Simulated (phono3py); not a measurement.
# Lattice thermal conductivity of GaAs from first principles

GaAs, cubic, space group F4̄3m (No. 216); a = 5.603 Å. LDA force constants from the unnamed code, conductivity by phono3py; third-order terms from a 3 × 3 × 3 supercell, between atoms up to 4.8 Å apart, 19 × 19 × 19 phonon wavevectors.

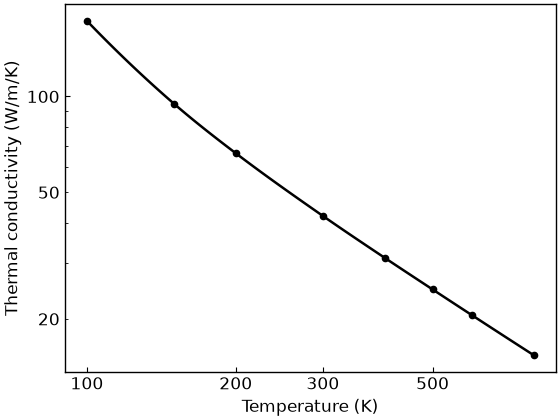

At 300 K the lattice conducts 42 W/m/K. From 300 K up the conductivity falls as T to the power −1.03, close to the 1/T that scattering between three phonons gives. Three-phonon scattering and scattering by natural isotopes are included in the relaxation-time approximation, which counts normal processes as resistive and so tends to lie low. Four-phonon processes, which would lower the values, aren't included, nor are surfaces and defects, which limit real samples at low temperature.

Values given without a source come from calculations.

Measured cost: 17 s on 8 threads of Intel Xeon 6975P-C (Granite Rapids), shared host (phono3py, three-phonon scattering from given force constants, LDA, GaAs, 2 atoms in the unit cell, supercell 6×6×6, third-order supercell 3×3×3, dense mesh 19×19×19). The earlier runs whose files it reads are not counted.
